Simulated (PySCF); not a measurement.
# From one method to the next for PC

What do other methods print for PC?

Computed with PySCF 2.14.0. Level: each script names its method and basis.

2 further runs of the same task are left out: 2 that didn't finish.

### 1 Where the work starts

PC: 2 atoms, charge 0, spin multiplicity 2.

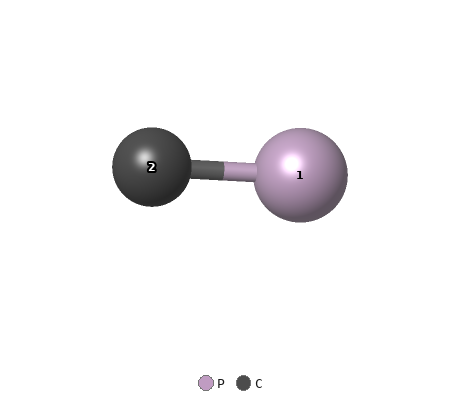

Start geometry, drawn with phosphorus pink, carbon dark grey; atoms are numbered from 1 in the order of the file.

### 2 The run that the others are compared with

Input file input.py:

```python
from pyscf import gto, scf, cc

mol = gto.M(
    atom='P 0 0 0; C 0 0 1.597',
    basis='6-31g*',
    charge=0,
    spin=1,
    verbose=4,
)
mf = scf.UHF(mol)
mf = mf.newton()
mf.kernel()
mycc = cc.CCSD(mf)
mycc.kernel()
mycc.ccsd_t()
mf.dip_moment()
print('orbital energies (hartree):', [e[max(0, n-3):n+3].round(4) for e, n in zip(mf.mo_energy, mol.nelec)])
```

On the command line:

```sh
> python input.py
```

What it wrote:

```text
PySCF version 2.14.0

[INPUT] verbose = 4
[INPUT] num. atoms = 2
[INPUT] num. electrons = 21
[INPUT] charge = 0
[INPUT] spin (= nelec alpha-beta = 2S) = 1
[INPUT] symmetry False subgroup None
[INPUT] Mole.unit = angstrom
[INPUT] Symbol           X                Y                Z      unit          X                Y                Z       unit  Magmom
[INPUT]  1 P      0.000000000000   0.000000000000   0.000000000000 AA    0.000000000000   0.000000000000   0.000000000000 Bohr   0.0
[INPUT]  2 C      0.000000000000   0.000000000000   1.597000000000 AA    0.000000000000   0.000000000000   3.017892620930 Bohr   0.0

nuclear repulsion = 29.8221346166562
number of shells = 14
number of NR pGTOs = 78
number of NR cGTOs = 32
basis = 6-31g*
ecp = {}

******** <class 'pyscf.soscf.newton_ah.SecondOrderUHF'> ********
method = SecondOrderUHF
initial guess = minao
damping factor = 0
level_shift factor = 0
DIIS = <class 'pyscf.scf.diis.CDIIS'>
diis_start_cycle = 1
diis_space = 8
diis_damp = 0
SCF conv_tol = 1e-09
SCF conv_tol_grad = None
SCF max_cycles = 50
direct_scf = True
direct_scf_tol = 1e-13
number electrons alpha = 11  beta = 10
******** <class 'pyscf.scf.uhf.UHF'> Newton solver flags ********
SCF tol = 1e-09
conv_tol_grad = None
max. SCF cycles = 50
direct_scf = True
direct_scf_tol = 1e-13
max_cycle_inner = 12
max_stepsize = 0.05
ah_start_tol = 1e+09
ah_level_shift = 0
ah_conv_tol = 1e-12
ah_lindep = 1e-14
ah_start_cycle = 1
ah_max_cycle = 40
ah_grad_trust_region = 2.5
kf_interval = 4
kf_trust_region = 5
canonicalization = True
Set conv_tol_grad to 3.16228e-05
[... the frontier-level lines of each cycle are left out ...]

Initial guess E= -378.385539181488  |g|= 0.191889
macro= 0  E= -378.439348420212  delta_E= -0.0538092  |g|= 0.112912  3 KF 19 JK
macro= 1  E= -378.455241207345  delta_E= -0.0158928  |g|= 0.0329057  4 KF 22 JK
macro= 2  E= -378.457413274568  delta_E= -0.00217207  |g|= 0.0307597  2 KF 7 JK
macro= 3  E= -378.465460252977  delta_E= -0.00804698  |g|= 0.0463963  2 KF 5 JK
macro= 4  E= -378.465707764908  delta_E= -0.000247512  |g|= 3.22552e-05  3 KF 11 JK
macro= 5  E= -378.465707764936  delta_E= -2.80806e-11  |g|= 1.03073e-05  1 KF 2 JK
Canonicalize SCF orbitals
macro X = 6  E=-378.465707764936  |g|= 1.03073e-05  total 16 KF 73 JK
converged SCF energy = -378.465707764936  <S^2> = 1.7501835  2S+1 = 2.8285568

******** <class 'pyscf.cc.uccsd.UCCSD'> ********
CC2 = 0
CCSD nocc = (np.int64(11), np.int64(10)), nmo = (32, 32)
max_cycle = 50
direct = 0
conv_tol = 1e-07
conv_tol_normt = 1e-06
diis_space = 6
diis_start_cycle = 0
diis_start_energy_diff = 1e+09
Init t2, MP2 energy = -0.160708442681718
Init E_corr(UCCSD) = -0.160708442711401
cycle = 1  E_corr(UCCSD) = -0.177386820961001  dE = -0.0166783782  norm(t1,t2) = 0.108914
cycle = 2  E_corr(UCCSD) = -0.187288070307332  dE = -0.00990124935  norm(t1,t2) = 0.0666142
cycle = 3  E_corr(UCCSD) = -0.20135164443195  dE = -0.0140635741  norm(t1,t2) = 0.0569684
cycle = 4  E_corr(UCCSD) = -0.211692020484439  dE = -0.0103403761  norm(t1,t2) = 0.0299283
cycle = 5  E_corr(UCCSD) = -0.212865913833809  dE = -0.00117389335  norm(t1,t2) = 0.0140743
cycle = 6  E_corr(UCCSD) = -0.214272536277335  dE = -0.00140662244  norm(t1,t2) = 0.00521561
cycle = 7  E_corr(UCCSD) = -0.214055631056959  dE = 0.00021690522  norm(t1,t2) = 0.00295772
cycle = 8  E_corr(UCCSD) = -0.214274399520521  dE = -0.000218768464  norm(t1,t2) = 0.001624
cycle = 9  E_corr(UCCSD) = -0.214295410762832  dE = -2.10112423e-05  norm(t1,t2) = 0.000615124
cycle = 10  E_corr(UCCSD) = -0.21428514045264  dE = 1.02703102e-05  norm(t1,t2) = 0.000233115
cycle = 11  E_corr(UCCSD) = -0.214289561689773  dE = -4.42123713e-06  norm(t1,t2) = 0.000119569
cycle = 12  E_corr(UCCSD) = -0.214283877285464  dE = 5.68440431e-06  norm(t1,t2) = 6.43567e-05
cycle = 13  E_corr(UCCSD) = -0.214283290254209  dE = 5.87031255e-07  norm(t1,t2) = 3.39344e-05
cycle = 14  E_corr(UCCSD) = -0.214281541538004  dE = 1.7487162e-06  norm(t1,t2) = 1.46523e-05
cycle = 15  E_corr(UCCSD) = -0.2142810233495  dE = 5.18188504e-07  norm(t1,t2) = 5.9737e-06
cycle = 16  E_corr(UCCSD) = -0.214280657172039  dE = 3.66177461e-07  norm(t1,t2) = 2.29243e-06
cycle = 17  E_corr(UCCSD) = -0.214280561408892  dE = 9.57631469e-08  norm(t1,t2) = 1.11257e-06
cycle = 18  E_corr(UCCSD) = -0.214280546164512  dE = 1.52443802e-08  norm(t1,t2) = 4.5727e-07
UCCSD converged
E(UCCSD) = -378.6799883111005  E_corr = -0.2142805461645121
UCCSD(T) correction = -0.01264028839367
Dipole moment(X, Y, Z, Debye): -0.00000,  0.00000,  0.10381
orbital energies (hartree): [array([-0.4593, -0.4561, -0.4561,  0.079 ,  0.079 ,  0.2234]), array([-0.5351, -0.39  , -0.39  ,  0.053 ,  0.156 ,  0.156 ])]
```

Run time: 3.9 s. Hardware: 1 thread, shared host.

Base result: E(SCF) = -378.465708 Eh, 6 macro-iterations, E(CCSD) − E(SCF) = -0.21428 Eh, (T) = -0.01264 Eh, ⟨S²⟩ = 1.750, μ = 0.10 D (of the SCF density).

⟨S²⟩ = 1.75 against 0.75 for a pure state: the determinant is spin-contaminated. The bond length is a typed value, not an optimised one.

### 3 MP2

Run 1 changes step after the SCF: ccsd(t) → mp2.

Edit input.py of step 2 so:

```diff
@@ -1,2 +1,2 @@
-from pyscf import gto, scf, cc
+from pyscf import gto, scf, mp
 
@@ -12,5 +12,3 @@
 mf.kernel()
-mycc = cc.CCSD(mf)
-mycc.kernel()
-mycc.ccsd_t()
+mp.MP2(mf).kernel()
 mf.dip_moment()
```

On the command line:

```sh
> python input.py
```

What it wrote:

```text
[... 60 set-up lines left out, the same as in an earlier log ...]
macro= 0  E= -378.439348420212  delta_E= -0.0538092  |g|= 0.112912  3 KF 19 JK
macro= 1  E= -378.455241207345  delta_E= -0.0158928  |g|= 0.0329057  4 KF 22 JK
macro= 2  E= -378.457413274568  delta_E= -0.00217207  |g|= 0.0307597  2 KF 7 JK
macro= 3  E= -378.465460252977  delta_E= -0.00804698  |g|= 0.0463963  2 KF 5 JK
macro= 4  E= -378.465707764908  delta_E= -0.000247512  |g|= 3.22552e-05  3 KF 11 JK
macro= 5  E= -378.465707764936  delta_E= -2.80806e-11  |g|= 1.03073e-05  1 KF 2 JK
Canonicalize SCF orbitals
macro X = 6  E=-378.465707764936  |g|= 1.03073e-05  total 16 KF 73 JK
converged SCF energy = -378.465707764936  <S^2> = 1.7501835  2S+1 = 2.8285568

******** <class 'pyscf.mp.ump2.UMP2'> ********
nocc = (np.int64(11), np.int64(10)), nmo = (32, 32)
E(UMP2) = -378.626416207618  E_corr = -0.160708442681718
E(SCS-UMP2) = -378.617432449281  E_corr = -0.151724684345307
E_corr(same-spin) = -0.0474524386993321
E_corr(oppo-spin) = -0.113256003982386
Dipole moment(X, Y, Z, Debye): -0.00000,  0.00000,  0.10381
orbital energies (hartree): [array([-0.4593, -0.4561, -0.4561,  0.079 ,  0.079 ,  0.2234]), array([-0.5351, -0.39  , -0.39  ,  0.053 ,  0.156 ,  0.156 ])]
```

It took 0.8 s on 1 thread, shared host.

Outcome: E(SCF) = -378.465708 Eh (no change), 6 macro-iterations, E(MP2) − E(SCF) = -0.16071 Eh, ⟨S²⟩ = 1.750, μ = 0.10 D (of the SCF density).

### 4 Camb3lyp (UKS)

Run 2 changes functional: none (Hartree–Fock) → camb3lyp; SCF type: UHF → UKS; step after the SCF: ccsd(t) → analyze.

Input file input.py:

```python
from pyscf import gto, dft

mol = gto.M(
    atom='P 0 0 0; C 0 0 1.597',
    basis='6-31g*',
    charge=0,
    spin=1,
    verbose=4,
)
mf = dft.UKS(mol, xc='camb3lyp')
mf = mf.newton()
mf.kernel()
mf.analyze()
print('orbital energies (hartree):', [e[max(0, n-3):n+3].round(4) for e, n in zip(mf.mo_energy, mol.nelec)])
```

On the command line:

```sh
> python input.py
```

What it wrote:

```text
[... 20 set-up lines left out, the same as in an earlier log ...]
******** <class 'pyscf.soscf.newton_ah.SecondOrderUKS'> ********
method = SecondOrderUKS
[... 13 set-up lines left out, the same as in an earlier log ...]
XC library pyscf.dft.libxc version 7.0.0
    S. Lehtola, C. Steigemann, M. J.T. Oliveira, and M. A.L. Marques.,  SoftwareX 7, 1–5 (2018)
XC functionals = camb3lyp
    T. Yanai, D. P. Tew, and N. C. Handy.,  Chem. Phys. Lett. 393, 51 (2004)
radial grids:
    Treutler-Ahlrichs [JCP 102, 346 (1995); DOI:10.1063/1.469408] (M4) radial grids
[... 1 set-up line left out, the same as in an earlier log ...]
becke partition: Becke, JCP 88, 2547 (1988); DOI:10.1063/1.454033
pruning grids: <function nwchem_prune>
grids dens level: 3
symmetrized grids: False
atomic radii adjust function: <function treutler_atomic_radii_adjust>
small_rho_cutoff = 0
******** <class 'pyscf.dft.uks.UKS'> Newton solver flags ********
[... 18 set-up lines left out, the same as in an earlier log ...]
tot grids = 33304
[... the frontier-level lines of each cycle are left out ...]
[... 1 set-up line left out, the same as in an earlier log ...]
[... 1 set-up line left out, the same as in an earlier log ...]
Initial guess E= -379.235093639438  |g|= 0.0905147
macro= 0  E= -379.247669597415  delta_E= -0.012576  |g|= 0.019488  3 KF 11 JK
macro= 1  E= -379.24773366547  delta_E= -6.40681e-05  |g|= 0.000411193  2 KF 10 JK
macro= 2  E= -379.24773366547  delta_E= -6.25278e-13  |g|= 5.46468e-06  1 KF 2 JK
Canonicalize SCF orbitals
macro X = 3  E=-379.24773366547  |g|= 5.46468e-06  total 7 KF 27 JK
converged SCF energy = -379.24773366547  <S^2> = 0.83496967  2S+1 = 2.0832376
**** SCF Summaries ****
Total Energy =                        -379.247733665470150
Nuclear Repulsion Energy =              29.822134616656236
One-electron Energy =                 -581.567713754393139
Two-electron Energy =                  172.497845472266761
Two-electron Coulomb Energy =          200.978161939427707
DFT Exchange-Correlation Energy =      -28.480316467160957
**** MO energy ****
                             alpha | beta                alpha | beta
MO #1   energy= -77.1736578329582  | -77.1740490693434  occ= 1 | 1
MO #2   energy= -10.3561747827086  | -10.3361836185014  occ= 1 | 1
MO #3   energy= -6.65861353577453  | -6.65912293976823  occ= 1 | 1
MO #4   energy= -4.82204575365732  | -4.82055438513424  occ= 1 | 1
MO #5   energy= -4.81770705504917  | -4.82055438513422  occ= 1 | 1
MO #6   energy= -4.81770705504917  | -4.81791911453683  occ= 1 | 1
MO #7   energy= -0.811546947941525 | -0.778591663148032 occ= 1 | 1
MO #8   energy= -0.533555815211688 | -0.479605681826207 occ= 1 | 1
MO #9   energy= -0.396074853727004 | -0.339868322937017 occ= 1 | 1
MO #10  energy= -0.35579981851186  | -0.339868322937016 occ= 1 | 1
MO #11  energy= -0.35579981851186  | -0.121060680417575 occ= 1 | 0
MO #12  energy= -0.0204185427753649 | 0.00287715445374362 occ= 0 | 0
MO #13  energy= -0.0204185427753647 | 0.00287715445374429 occ= 0 | 0
MO #14  energy= 0.131018367749185  | 0.138277200352106  occ= 0 | 0
MO #15  energy= 0.288723989500763  | 0.29181115268559   occ= 0 | 0
MO #16  energy= 0.35732668170944   | 0.351746473532078  occ= 0 | 0
MO #17  energy= 0.357326681709447  | 0.351746473532085  occ= 0 | 0
MO #18  energy= 0.458577031603195  | 0.484403753182554  occ= 0 | 0
MO #19  energy= 0.527793716756655  | 0.581545360711546  occ= 0 | 0
MO #20  energy= 0.631956324893679  | 0.659178295785488  occ= 0 | 0
MO #21  energy= 0.631956324893681  | 0.65917829578549   occ= 0 | 0
MO #22  energy= 0.742301793722194  | 0.722283466652514  occ= 0 | 0
MO #23  energy= 0.742301844335602  | 0.722283928400245  occ= 0 | 0
MO #24  energy= 0.760887969968644  | 0.775865670795522  occ= 0 | 0
MO #25  energy= 0.760887969968645  | 0.775865670795524  occ= 0 | 0
MO #26  energy= 0.943265891189165  | 0.979957373430802  occ= 0 | 0
MO #27  energy= 1.16390330221619   | 1.18910472183854   occ= 0 | 0
MO #28  energy= 1.7427466636722    | 1.78960166282376   occ= 0 | 0
MO #29  energy= 1.7427466902986    | 1.78960169984839   occ= 0 | 0
MO #30  energy= 1.91061520202068   | 1.97972803793189   occ= 0 | 0
MO #31  energy= 1.91061520202068   | 1.97972803793189   occ= 0 | 0
MO #32  energy= 2.36876296131389   | 2.44071477013489   occ= 0 | 0

To work with the spin densities directly, `use mulliken_meta_spin()` only printing them here.

 ** Mulliken spin pop alpha/beta on meta-lowdin orthogonal AOs **
 ** Mulliken Spin Density (per AO)  **
spin_pop of  0 P 1s       -0.00000
spin_pop of  0 P 2s       -0.00013
spin_pop of  0 P 3s       -0.01167
spin_pop of  0 P 4s        0.00575
spin_pop of  0 P 2px      -0.00002
spin_pop of  0 P 2py      -0.00002
spin_pop of  0 P 2pz       0.00004
spin_pop of  0 P 3px      -0.20113
spin_pop of  0 P 3py      -0.20113
spin_pop of  0 P 3pz       0.14596
spin_pop of  0 P 4px       0.00026
spin_pop of  0 P 4py       0.00026
spin_pop of  0 P 4pz       0.00533
spin_pop of  0 P 3dxy      0.00000
spin_pop of  0 P 3dyz      0.00115
spin_pop of  0 P 3dz^2     0.00119
spin_pop of  0 P 3dxz      0.00115
spin_pop of  0 P 3dx2-y2    0.00000
spin_pop of  1 C 1s       -0.00001
spin_pop of  1 C 2s        0.18658
spin_pop of  1 C 3s        0.00257
spin_pop of  1 C 2px       0.20012
spin_pop of  1 C 2py       0.20012
spin_pop of  1 C 2pz       0.66187
spin_pop of  1 C 3px       0.00002
spin_pop of  1 C 3py       0.00002
spin_pop of  1 C 3pz       0.00057
spin_pop of  1 C 3dxy     -0.00000
spin_pop of  1 C 3dyz     -0.00040
spin_pop of  1 C 3dz^2     0.00194
spin_pop of  1 C 3dxz     -0.00040
spin_pop of  1 C 3dx2-y2    0.00000
 ** Mulliken Spin Density (per atom)  **
spin density of  0 P =     -0.25302
spin density of  1 C =      1.25302
 ** Mulliken pop alpha/beta on meta-lowdin orthogonal AOs **
 ** Mulliken pop       alpha | beta **
pop of  0 P 1s        0.99999 | 0.99999
pop of  0 P 2s        0.99859 | 0.99871
pop of  0 P 3s        0.86521 | 0.87688
pop of  0 P 4s        0.00848 | 0.00273
pop of  0 P 2px       0.99991 | 0.99993
pop of  0 P 2py       0.99991 | 0.99993
pop of  0 P 2pz       0.99994 | 0.99990
pop of  0 P 3px       0.43078 | 0.63191
pop of  0 P 3py       0.43078 | 0.63191
pop of  0 P 3pz       0.53892 | 0.39296
pop of  0 P 4px       0.00053 | 0.00027
pop of  0 P 4py       0.00053 | 0.00027
pop of  0 P 4pz       0.00891 | 0.00358
pop of  0 P 3dxy      0.00000 | 0.00000
pop of  0 P 3dyz      0.00412 | 0.00296
pop of  0 P 3dz^2     0.00435 | 0.00317
pop of  0 P 3dxz      0.00412 | 0.00296
pop of  0 P 3dx2-y2    0.00000 | 0.00000
pop of  1 C 1s        0.99995 | 0.99996
pop of  1 C 2s        0.80740 | 0.62082
pop of  1 C 3s        0.00335 | 0.00078
pop of  1 C 2px       0.56385 | 0.36372
pop of  1 C 2py       0.56385 | 0.36372
pop of  1 C 2pz       0.75962 | 0.09775
pop of  1 C 3px       0.00003 | 0.00000
pop of  1 C 3py       0.00003 | 0.00000
pop of  1 C 3pz       0.00220 | 0.00163
pop of  1 C 3dxy      0.00000 | 0.00000
pop of  1 C 3dyz      0.00080 | 0.00120
pop of  1 C 3dz^2     0.00308 | 0.00114
pop of  1 C 3dxz      0.00080 | 0.00120
pop of  1 C 3dx2-y2    0.00000 | 0.00000
In total            11.00000 | 10.00000
 ** Mulliken atomic charges   ( Nelec_alpha | Nelec_beta ) **
charge of  0P =      0.15688  (     7.29505      7.54807 )
charge of  1C =     -0.15688  (     3.70495      2.45193 )
Dipole moment(X, Y, Z, Debye): -0.00000,  0.00000, -0.59655
orbital energies (hartree): [array([-0.3961, -0.3558, -0.3558, -0.0204, -0.0204,  0.131 ]), array([-0.4796, -0.3399, -0.3399, -0.1211,  0.0029,  0.0029])]
```

It took 3.6 s on 1 thread, shared host.

Result: E(SCF) = -379.247734 Eh, 3 macro-iterations, ⟨S²⟩ = 0.835, μ = 0.60 D (reversed against the base).

### 5 CISD

Run 3 changes step after the SCF: ccsd(t) → cisd; frozen orbitals: none → 6.

Edit input.py of step 2 so:

```diff
@@ -1,2 +1,2 @@
-from pyscf import gto, scf, cc
+from pyscf import gto, scf, ci
 
@@ -12,5 +12,3 @@
 mf.kernel()
-mycc = cc.CCSD(mf)
-mycc.kernel()
-mycc.ccsd_t()
+ci.CISD(mf, frozen=6).kernel()
 mf.dip_moment()
```

On the command line:

```sh
> python input.py
```

What it wrote:

```text
[... 60 set-up lines left out, the same as in an earlier log ...]
macro= 0  E= -378.439348420212  delta_E= -0.0538092  |g|= 0.112912  3 KF 19 JK
macro= 1  E= -378.455241207345  delta_E= -0.0158928  |g|= 0.0329057  4 KF 22 JK
macro= 2  E= -378.457413274568  delta_E= -0.00217207  |g|= 0.0307597  2 KF 7 JK
macro= 3  E= -378.465460252977  delta_E= -0.00804698  |g|= 0.0463963  2 KF 5 JK
macro= 4  E= -378.465707764908  delta_E= -0.000247512  |g|= 3.22552e-05  3 KF 11 JK
macro= 5  E= -378.465707764936  delta_E= -2.80806e-11  |g|= 1.03073e-05  1 KF 2 JK
Canonicalize SCF orbitals
macro X = 6  E=-378.465707764936  |g|= 1.03073e-05  total 16 KF 73 JK
converged SCF energy = -378.465707764936  <S^2> = 1.7501835  2S+1 = 2.8285568

******** <class 'pyscf.ci.ucisd.UCISD'> ********
CISD nocc = (np.int64(5), np.int64(4)), nmo = (26, 26)
frozen orbitals 6
max_cycle = 50
direct = 0
conv_tol = 1e-09
max_cycle = 50
max_space = 12
lindep = 0
nroots = 1
Init t2, MP2 energy = -0.151675618374983
UCISD converged
E(UCISD) = -378.6451587419002  E_corr = -0.1794509769642378
Dipole moment(X, Y, Z, Debye): -0.00000,  0.00000,  0.10381
orbital energies (hartree): [array([-0.4593, -0.4561, -0.4561,  0.079 ,  0.079 ,  0.2234]), array([-0.5351, -0.39  , -0.39  ,  0.053 ,  0.156 ,  0.156 ])]
```

Wall time 0.97 s (1 thread, shared host).

Result: E(SCF) = -378.465708 Eh (no change), 6 macro-iterations, E(CISD) − E(SCF) = -0.17945 Eh, ⟨S²⟩ = 1.750, μ = 0.10 D (of the SCF density).

(Part 1 of 2 ends here.)
